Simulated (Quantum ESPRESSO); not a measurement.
# The O K edge of HfO₂ with and without a core hole

HfO₂ (space group Fm3̄m, No. 225), with a = 5.115 Å. The absorbing O atom has four Hf at 2.21 Å and six O at 2.56 Å as nearest neighbours. The O K edge was computed with PBE in Quantum ESPRESSO's XSpectra, from dipole transitions into the empty bands. The lines are broadened by a Lorentzian of 0.4 eV half width that widens to 1.75 eV at 25 eV.

Both curves are for the same site and scaled to the same mean over the first 20 eV, so a change of the whole doesn't show. Each counts energy from its own lowest empty level, which the hole pulls down as well. On this axis features above it can thus move up, and out of the first few eV.

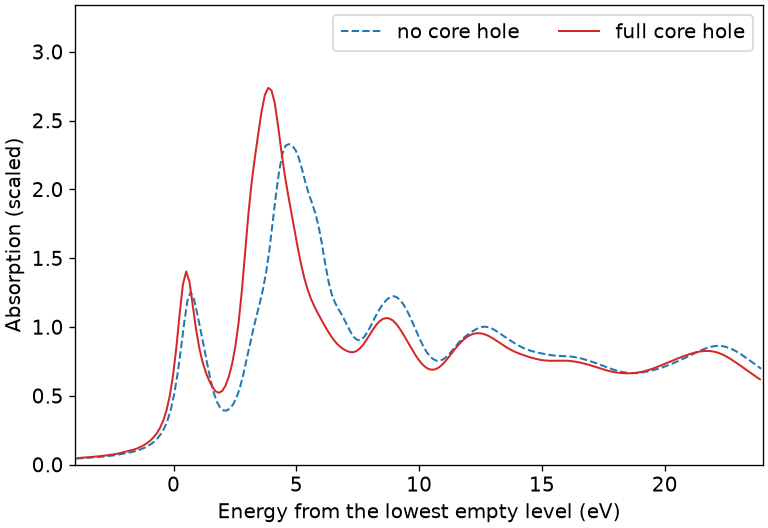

With the hole, the first 6 eV of the scaled curve hold 14 % more weight than without it. Point by point the curves differ by up to 49 % of the greatest height. A strong maximum moves from 4.7 to 3.9 eV. The cell is small for a core hole: its images are 6.3 Å away. Pure HfO₂ takes this form only at high temperature.

What the underlying runs cost (PBE, HfO2, cutoff 50 Ry), all on 4 MPI ranks of Arm Neoverse V2, shared host:

| program | run | atoms | k-mesh | core hole | wall time |
| --- | --- | --- | --- | --- | --- |
| Quantum ESPRESSO's pw.x | SCF | 3 | 9×9×9 | – | 6.2 s |
| Quantum ESPRESSO's xspectra.x | absorption spectrum | 3 | 8×8×8 | – | 18 s |
| Quantum ESPRESSO's pw.x | SCF | 18 | 3×4×4 | FCH | 2.3 min |
| Quantum ESPRESSO's xspectra.x | absorption spectrum | 18 | 4×5×5 | FCH | 5.4 min |

Each time is that of one step. Some steps read the files of earlier runs, which need not all be listed here.

[This study's Quantum ESPRESSO runs used version 7.5.]
